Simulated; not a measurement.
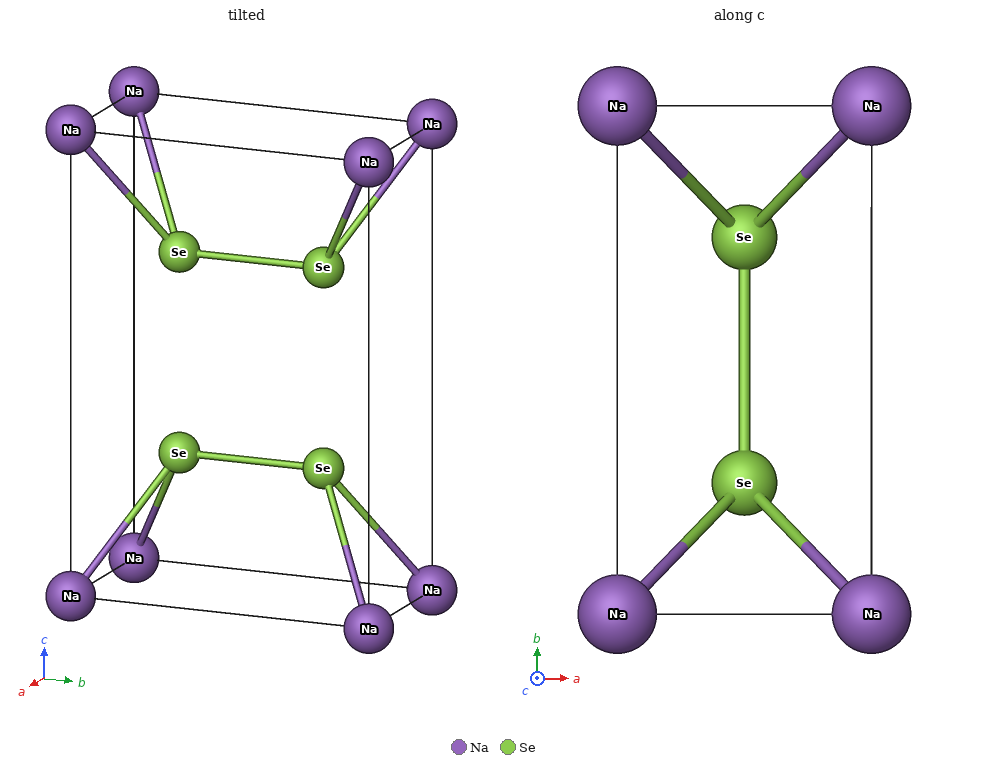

The figure gives a ball-and-stick picture of the atoms, viewed slightly off an axis and along the c axis. The conventional unit cell is drawn as a box. Cell: a = 2.71 Å, b = 5.43 Å, c = 8.09 Å, α = 90.00°, β = 90.00°, γ = 90.00°.

The structure comes from a structure type filled with these elements by a generator (whether the compound takes this form wasn't checked). Earlier steps of the study, as a rule a relaxation of our own, may have changed the cell and positions, so they can lie some per cent off the listed ones. An electronic-structure calculation with the program was run on it.

Question: What can be read from this drawing?

Answer: Composition: NaSe$_{4}$. It belongs to space group Pmmm (No. 47) and has a primitive orthorhombic lattice. One cell contains 1 Na, 4 Se, 5 atoms in all.

The numbers come from DFT PBE+D3(BJ), scalar-relativistic, plane waves, PAW, using a plane-wave cutoff of 420 eV, a 14×8×6 sampling of the Brillouin zone, Gaussian smearing of 0.1 eV, no spin polarisation.

Question: Predict the gap.

Answer: A metal: bands cross the Fermi level.

Question: State the Bader charges by element.

Answer: Na +0.81 e; Se -0.20 e.

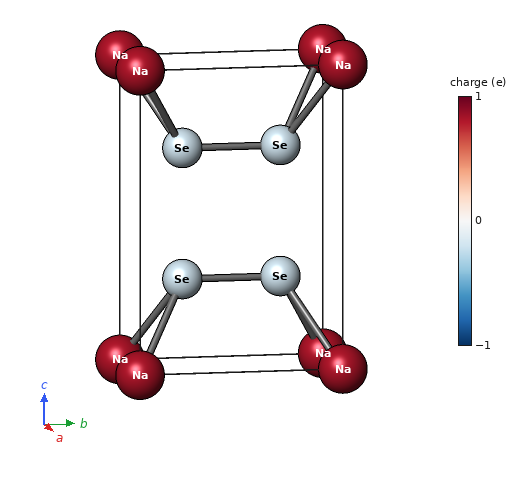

The atoms coloured by those charges. The run's cell of 5 atoms is drawn.

Question: Are forces and stress small enough to call this relaxed?

Answer: Yes. The largest force is 0.01 eV/Å. The pressure is 0.0 GPa, close to zero.

Timing: the PBE+D3(BJ) single point behind this (5 atoms in its input) took 2.9 min (wall time) on one thread of Intel Xeon at 2.7 GHz, with a peak memory of 1.2 GiB. The command was `dft run input.yaml --threads 1 --pin off --max-ram 2560MiB --backend cpu --events-out ev --progress --plain --runs-dir out`. The host was shared, so the time is rough. The program was a development build.
